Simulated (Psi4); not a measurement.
# I2 (iodine): MP3/def2-TZVPP (core potential)

What is the vertical singlet–triplet gap of I2 (iodine) at MP3/def2-TZVPP (core potential)? 

The results are computed with Psi4 1.11.

1 further run of the same task is left out (set aside as unsound or not needed).

**Experimental background.**

Time-resolved x-ray scattering from vapour at about 373 K and 50 Torr, pumped at 520 nm, gives an I–I separation of $2.3 \pm 0.4$ Å at the start of dissociation, against a known value quoted as 2.666 Å [1]. For the excited B state the same experiment gives an equilibrium separation of $3.7 \pm 0.1$ Å, in line with the range of about 3.6–3.8 Å expected for the vibrational levels involved [1]. This is not the potential minimum, which lies near 3.0 Å. The B-state beat appears at an angular frequency of $11.6 \pm 1.1$ rad/ps [1], or roughly 60 cm$^{-1}$, about half the harmonic wavenumber of that state.

Emission bands from a discharge have a mean spacing of 210 cm$^{-1}$, matching an earlier ground-state vibrational interval [2]. This is an anharmonic spacing, not the harmonic wavenumber; anharmonicity puts even the fundamental about 1 cm$^{-1}$ below the harmonic value.

Two B–X lines, measured against a frequency comb and corrected for pressure and power shifts, have $a_1$ hyperfine components at $576\,280\,542\,700.5$ kHz for P(34) 39-0 and $576\,292\,529\,065.3$ kHz for R(36) 39-0, each known to about 5 kHz [4]. Because they end on $v'=39$, they lie roughly 0.4 eV above the energy between the two potential minima.

Hyperfine fits give the iodine quadrupole coupling as a difference, $\Delta eQq$, B state minus X state:

- R(37) 16-1: $1935.034 \pm 0.002$ MHz [3]
- P(33) 16-1: $1935.059 \pm 0.003$ MHz [3]
- R(101) 17-1: $1933.277 \pm 0.002$ MHz [3]
- P(131) 18-1: $1931.596 \pm 0.003$ MHz [3]
- P(34) 39-0: $1898.753 \pm 0.003$ MHz [4]
- R(36) 39-0: $1898.719 \pm 0.004$ MHz [4]

These belong to different rovibrational levels, so their spread is not experimental scatter. The corresponding difference in the scalar spin–spin constant is $-9.1 \pm 0.2$ kHz for P(34) 39-0 [4].

Sources

[1] "Characterizing dissociative motion in time-resolved x-ray scattering from gas-phase diatomic molecules" (2019, arXiv:1902.01972)
[2] "Description and Analysis of the First Spectrum of Iodine" (1959, doi:10.6028/Jres.063A.001)
[3] "Absolute frequency measurements and hyperfine structures of the molecular iodine transitions at 578 nm" (2016, arXiv:1603.07416)
[4] "Measurement of transition frequencies and hyperfine constants of molecular iodine at 520.2 nm" (2024, arXiv:2409.16522)

The runs below aren't set against these values.

## (1) The system as given

I2: 2 atoms, total charge 0, spin state singlet. SMILES: `II`. The coordinates come from a PBE0-D4/def2-TZVP relaxation.

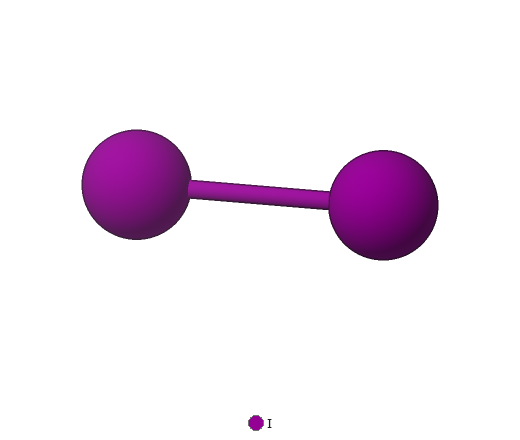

Viewed from a chosen angle; iodine purple.

## (2) A single-point energy at MP3/def2-TZVPP (core potential)

Input file job.py:

```python
import psi4

psi4.set_memory(2200000000)
psi4.set_num_threads(1)
psi4.core.set_output_file('psi4.out', False)

geom = psi4.geometry("""
0 1
I      0.00000000     0.00000000     0.00880612
I      0.00000000     0.00000000     5.02733290
units au
symmetry c1
no_reorient
no_com
""")

options = {'basis': 'def2-TZVPP', 'puream': True, 'e_convergence': 1e-09, 'd_convergence': 1e-08, 'scf_type': 'pk', 'num_frozen_docc': 8, 'mp_type': 'conv'}
psi4.set_options(options)

result, w = psi4.energy("mp3", molecule=geom, return_wfn=True)
print(f'mp3 energy: {result:.10f} Eh')
```

On the command line:

```
python job.py
```

psi4.out:

```text
[...]
    !!!  WARNING: ECP capability is in beta. Please check occupations closely.  !!!
[...]
  Running in c1 symmetry.
[...]
  Nuclear repulsion =  124.538540372200615
[...]
  Multiplicity = 1
[...]
  Nalpha       = 25
  Nbeta        = 25
[...]
    Number of basis functions: 100
[...]
   @RHF iter   1:  -593.18767035850522   -5.64617e+00   6.67071e-03 DIIS/ADIIS
[...]
   @RHF iter   9:  -593.33929411325266   -2.53522e-11   6.67548e-09 DIIS
[...]
    Orbital Energies [Eh]
    ---------------------
    Doubly Occupied:
       1A     -7.766962     2A     -7.766932     3A     -5.623406
       4A     -5.623141     5A     -5.610594     6A     -5.610594
       7A     -5.610561     8A     -5.610561     9A     -2.321926
      10A     -2.316015    11A     -2.314468    12A     -2.314468
      13A     -2.312558    14A     -2.312558    15A     -2.299621
      16A     -2.299621    17A     -2.299484    18A     -2.299484
      19A     -0.962733    20A     -0.841693    21A     -0.470036
      22A     -0.440461    23A     -0.440461    24A     -0.359707
      25A     -0.359707
[...]
  @RHF Final Energy:  -593.33929411325266
   => Energetics <=
    Nuclear Repulsion Energy =            124.5385403722006146
    One-Electron Energy =               -1283.3801695518957331
    Two-Electron Energy =                 565.5023350664423560
    Total Energy =                       -593.3392941132526630
[...]
 Multipole Moments:
 ------------------------------------------------------------------------------------
     Multipole            Electronic (a.u.)      Nuclear  (a.u.)        Total (a.u.)
 ------------------------------------------------------------------------------------
 L = 1.  Multiply by 2.5417464519 to convert [e a0] to [Debye]
 Dipole X            :         -0.0000000            0.0000000           -0.0000000
 Dipole Y            :          0.0000000            0.0000000            0.0000000
 Dipole Z            :       -125.9034755          125.9034755           -0.0000000
 Magnitude           :                                                    0.0000000
[...]
	SCS-MP2 Total Energy (a.u.)        :  -594.20696147953845
	SOS-MP2 Total Energy (a.u.)        :  -594.14780182292486
[...]
	SOS-PI-MP2 Total Energy (a.u.)     :  -594.20999472366896
[...]
	MP2 Total Energy (a.u.)            :  -594.32528079276585
[...]
	SCS-MP3 Total Energy (a.u.)        :  -594.18900089325598
[...]
	MP3 Total Energy (a.u.)            :  -594.25343844763586
[...]
```

Standard output:

```text
mp3 energy: -594.2534384476 Eh
```

Run time: 22 s. Hardware: 1 thread of Intel Xeon at 2.50GHz (Skylake/Cascade Lake), shared host; peak memory 0.8 GiB.

## (3) The triplet

Input file i2_ase.py:

```python
import numpy as np
from ase.calculators.psi4 import Psi4
from ase import Atoms

a = Atoms(['I', 'I'], positions=[
    [0.000000, 0.000000, 0.004660],
    [0.000000, 0.000000, 2.660350],
])
calc = Psi4(atoms=a, method='mp3', basis='def2-TZVPP', memory='2200MB', num_threads=1, charge=0, multiplicity=3, label='i2', reference='uhf')
calc.psi4.set_options({'puream': True, 'e_convergence': 1e-09, 'd_convergence': 1e-08, 'scf_type': 'pk', 'num_frozen_docc': 8, 'maxiter': 100, 'mp_type': 'conv'})
a.calc = calc

print(f'energy: {a.get_potential_energy():.6f} eV')
```

On the command line:

```
python i2_ase.py
```

i2.dat:

```text
[...]
    !!!  WARNING: ECP capability is in beta. Please check occupations closely.  !!!
[...]
  Running in c1 symmetry.
[...]
  Nuclear repulsion =  124.538540518189222
[...]
  Multiplicity = 3
[...]
  Nalpha       = 26
  Nbeta        = 24
[...]
    Number of basis functions: 100
[...]
   @UHF iter   1:  -593.10330434007801   -5.56181e+00   6.80827e-03 DIIS/ADIIS
[...]
   @UHF iter  11:  -593.26931864342532   -1.30740e-11   5.72299e-09 DIIS
[...]
   @S^2 Observed:                2.034563702E+00
[...]
    Orbital Energies [Eh]
    ---------------------
    Alpha Occupied:
       1A     -7.768857     2A     -7.768847     3A     -5.621212
       4A     -5.621204     5A     -5.619897     6A     -5.619726
       7A     -5.608086     8A     -5.608078     9A     -2.319082
      10A     -2.316880    11A     -2.315440    12A     -2.315435
      13A     -2.307007    14A     -2.306897    15A     -2.306553
      16A     -2.305114    17A     -2.303960    18A     -2.302493
      19A     -0.995766    20A     -0.894852    21A     -0.531584
      22A     -0.478797    23A     -0.448241    24A     -0.407473
      25A     -0.371938    26A     -0.292228
    Alpha Virtual:
[...]
  @UHF Final Energy:  -593.26931864342532
   => Energetics <=
    Nuclear Repulsion Energy =            124.5385405181892224
    One-Electron Energy =               -1283.4045095046651568
    Two-Electron Energy =                 565.5966503430506691
    Total Energy =                       -593.2693186434253221
  UHF NO Occupations:
  HONO-2 :   24  A 1.9907891
  HONO-1 :   25  A 1.0000000
[...]
 Multipole Moments:
 ------------------------------------------------------------------------------------
     Multipole            Electronic (a.u.)      Nuclear  (a.u.)        Total (a.u.)
 ------------------------------------------------------------------------------------
 L = 1.  Multiply by 2.5417464519 to convert [e a0] to [Debye]
 Dipole X            :          0.0000000            0.0000000            0.0000000
 Dipole Y            :         -0.0000000            0.0000000           -0.0000000
 Dipole Z            :         -0.0000000           -0.0000000           -0.0000000
 Magnitude           :                                                    0.0000000
[...]
	SCS-MP2 Total Energy (a.u.)        :  -594.12845577422274
	SOS-MP2 Total Energy (a.u.)        :  -594.06652506630041
[...]
	SOS-PI-MP2 Total Energy (a.u.)     :  -594.12784863729087
[...]
	MP2 Total Energy (a.u.)            :  -594.25231719006740
[...]
	SCS-MP3 Total Energy (a.u.)        :  -594.11017495197245
[...]
	MP3 Total Energy (a.u.)            :  -594.17919390106624
[...]
```

On the terminal:

```text
energy: -16168.439413 eV
```

Wall time 42 s (1 thread of Intel Xeon at 2.50GHz (Skylake/Cascade Lake), shared host); peak memory 0.82 GiB.

## (4) Outcome

At MP3/def2-TZVPP (core potential), 8 core orbitals frozen:

| quantity | value |
| --- | --- |
| singlet: total energy | -594.25344 Eh |
| singlet: HOMO energy (Hartree–Fock orbitals) | -9.79 eV |
| singlet: LUMO energy (Hartree–Fock orbitals) | -0.40 eV |
| singlet: HOMO–LUMO gap (Hartree–Fock orbitals) | 9.39 eV |
| singlet: correlation energy (8 core orbitals frozen) | -914.1 mEh |
| triplet: total energy | -594.17919 Eh |
| triplet: HOMO energy (Hartree–Fock orbitals) (highest over α and β) | -7.95 eV |
| triplet: LUMO energy (Hartree–Fock orbitals) (lowest over α and β) | -2.31 eV |
| triplet: correlation energy (8 core orbitals frozen) | -909.9 mEh |
| triplet: ⟨S²⟩ of the reference determinant | 2.035 |
| vertical energy of the triplet above the singlet | 2.020 eV |

What this shows: At this shape the triplet lies 2.02 eV (195 kJ/mol) above the singlet.
